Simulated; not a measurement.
**H₂Br (doublet): inputs that go wrong at distance Br1–H2 along a hydrogen transfer = 1.694 Å**

1 input is run for H₂Br (doublet) as typed; the log has to tell whether the result can be used and what must change.

The runs use an electronic-structure code, Gaussian basis; the settings change from run to run.

9 further runs of the same task are left out: 7 that didn't finish, 2 set aside as unsound or not needed.

## 1. The geometry

The geometry derives from fragments relaxed apart (PBE0/def2-TZVP) and kept rigid, so it is no stationary point. A hydrogen atom is moved between rigid fragments. No spin-orbit coupling is included. The filled d shell of Br may be among the frozen orbitals whatever the setting's name suggests; the logs give the count.

3 atoms, charge 0, spin multiplicity 2.

Atoms are counted from 1 here; the program's logs count them from 0.

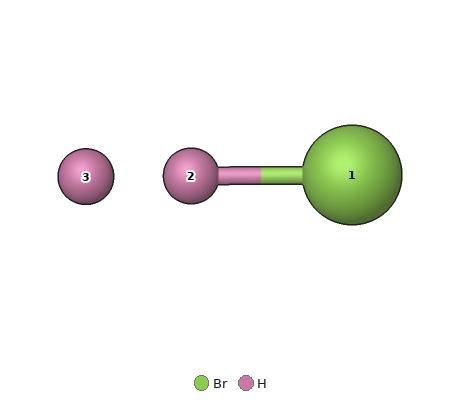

The geometry (bromine green, hydrogen pink); atoms are numbered from 1 in the order of the file.

## 2. Try 1

in.yaml

```yaml
crystal:
  periodic: [false, false, false]
  atoms:
    - {symbol: Br, position_ang: [0.000000, 0.000000, -1.499000]}
    - {symbol: H, position_ang: [0.000000, 0.000000, 0.195000]}
    - {symbol: H, position_ang: [0.000000, 0.000000, 1.304000]}
basis:
  gaussian: {orbitals: 6-31G}
magnetization: {spin_polarized: false, initial_magnetization: 1}
correlation: {active_space: {ras: {orbitals: [4, 1, 14], electrons: 10, max_holes: 2, max_particles: 2}, fixed_orbitals: true}}
output: {forces: true}
```

Launch:

```console
$ dft run in.yaml --threads 1 --pin off --events-out ev --progress --plain --max-ram 2393MiB
```

Output:

```text
Functional definition: HF
  name "HF"
  cite "Fock, Z. Phys. 61, 126 (1930) doi:10.1007/BF01340294"
  parent pbe
  exchange = exact_x
  correlation = 0
323 factors; integrals over basis functions are off by at most 7.8e-4 eV
mean field evaluation 1: about -70017.0998 eV, gradient 8.8e0 eV
mean field evaluation 2: about -70017.1012 eV, gradient 8.8e0 eV
mean field evaluation 4: about -70017.6173 eV, gradient 1.2e0 eV
mean field evaluation 8: about -70017.6306 eV, gradient 5.0e-2 eV
mean field evaluation 16: about -70016.4746 eV, gradient 3.1e-2 eV
mean field evaluation 32: about -70016.9277 eV, gradient 1.5e0 eV
mean field -70017.63071755 eV, -2573.1004692152 hartree, gradient 4.6e-6 eV, S^2 0.750000; 3 other end points of the search recorded, 0 dependent functions left out
reference -70017.63071755 eV, -2573.1004692152 hartree; 19, 18 occupied and 14, 15 virtual orbitals, 323 factors
Error: 10 electrons in 19 orbitals form no window around the highest filled level of the reference
```

Run time: 0.9 s. Hardware: 1 thread of Arm Neoverse N1, shared host.

What is wrong: The run stopped with an error. The electron count of the restricted space is wrong. To mend it, count the correlated electrons again.

## 3. Summary

| try | level | ended | cause | time |
| --- | --- | --- | --- | --- |
| 1 | CISD/6-31G | stopped by an error | the electron count of the restricted space is wrong | 0.9 s |

1 stopped by an error.
